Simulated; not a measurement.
C

The calculation's input:

```
crystal:
  lattice:
    - [2.5221, 0.0, 0.0]
    - [-1.26105, 2.1842026709, 0.0]
    - [0.0, 0.0, 4.1186]
  atoms:
    - { symbol: C, position: [0.6666666667, 0.3333333333, 0.9375] }
    - { symbol: C, position: [0.3333333333, 0.6666666667, 0.4375] }
    - { symbol: C, position: [0.6666666667, 0.3333333333, 0.5625] }
    - { symbol: C, position: [0.3333333333, 0.6666666667, 0.0625] }
hamiltonian:
  xc: pbe
  pseudopotentials: { kind: paw }
kpoints:
  mp_grid: { grid: [12, 12, 7] }
scf:
  occupations: { method: fermi_dirac, width: 0.05 }
basis:
  ecutwfc: "350 eV"
output:
  forces: true
  stress: true
  eigenvalues: true
  write_density: true
  write_potential: true
  elf: true
  volumetric_format: npy
```

Launched as:

```sh
dft run input.yaml --threads 2 --pin off --max-ram 5120MiB --backend cpu --events-out ev --progress --plain --runs-dir out
```

Below, planes, directions and counts refer to the conventional cell (a = 2.52 Å, b = 2.52 Å, c = 4.12 Å, α = 90.00°, β = 90.00°, γ = 120.00°).

Space group P6₃/mmc; computed pressure about 2 GPa in this cell; the program warned that the cutoff is below the recommended one.

Method: Kohn-Sham DFT of a periodic cell, PBE, built-in PAW.

In a PAW calculation such maps are meaningful between the atoms, not at the nuclei.

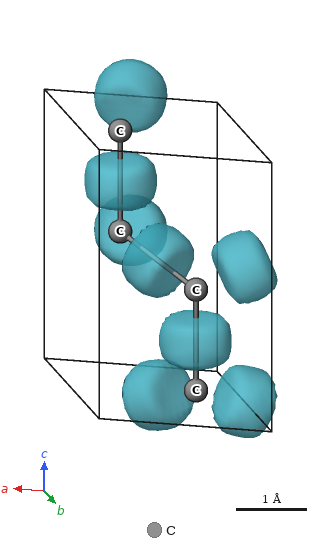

Figure 1. Isosurface of the electron localisation function at 0.7 (cyan), seen at an oblique angle. Core shells and regions of very low density are left out. Sticks mark near contacts.

Question: Identify the bonds, lone pairs and shells in this picture.

Answer: The ELF exceeds this value in eight regions between bonded C–C atoms (shared pairs), counted in one cell of 4 atoms. Regions shared between cells count once. Along the contacts the grid gives the following. C–C (1.54 Å): the ELF peaks at about 0.95 between the atoms; localised, covalent bonding.

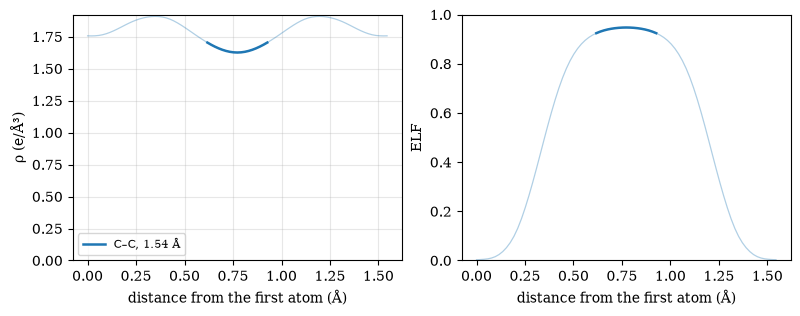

Figure 2. Valence charge density (pseudo) and ELF along straight lines between neighbouring atoms. Thin, pale parts lie inside the atomic spheres.

Question: What kind of bonding do the profiles show?

Answer: C–C (1.54 Å): ρ at the midpoint is about 1.6 e/Å³; the ELF peaks at about 0.95 between the atoms, as expected for a covalent bond.

Question: Does the calculation make it a metal, or give it a gap?

Answer: It is gapped, with a Kohn–Sham gap of 3.4 eV on the k-point mesh (the band edges may lie off the mesh, which would make the gap smaller).

The PBE single point behind this (4 atoms in its input) needed 0.81 s of wall time on 2 threads of AMD EPYC 7B13 (Zen 3), with a peak memory of 0.33 GiB. The host was shared with other jobs. The program was a development build.
